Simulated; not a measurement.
# SiO₂: the best doping with holes

SiO₂, tetragonal, space group I4̄2d (No. 122), a = 4.982 Å and c = 7.336 Å, at 600 K. Bands from the unnamed code (r²SCAN, 12 × 12 × 12 k-points) were interpolated to a fine mesh. The Boltzmann equation is solved for rigid bands with a constant relaxation time τ. The cell was relaxed with PBEsol.

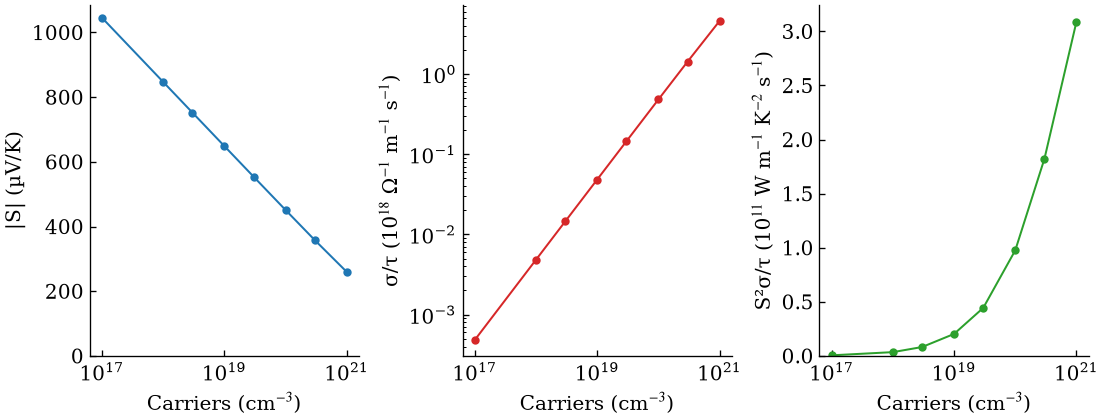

|S| falls with doping while the conductivity rises, so their combination S²σ has a best doping. Here S²σ/τ still rises at 10²¹ cm⁻³, the heaviest doping shown, where |S| is 260 µV/K. To turn this into a power factor one needs τ, which these bands don't give: with τ = 10 fs it would be 31 µW cm⁻¹ K⁻². A crystal with so wide a gap can hardly be doped like this; the curves show what its bands alone would give. Holes in wide-gap oxides tend to be trapped, so they may not conduct in bands at all. SiO₂ normally takes another structure (P3₁21).

Unless a measurement is named, the values are calculated.

Wall times in the study that this comes from, which may hold more runs than are used here (unnamed code, r2SCAN, SiO2, 6 atoms, k-mesh 6×6×6, cutoff 600 eV), all on 8 threads of Arm Neoverse V2, shared host:

| run | dense mesh | wall time |
| --- | --- | --- |
| SCF | – | 3.1 s |
| SCF, dense-mesh levels and bands, from a saved state | 12×12×12 | 14 s |
| SCF and states at listed k-points, from a saved state | – | 8.2 s |

Each time is that of one step. Some steps read the files of earlier runs, which need not all be listed here.
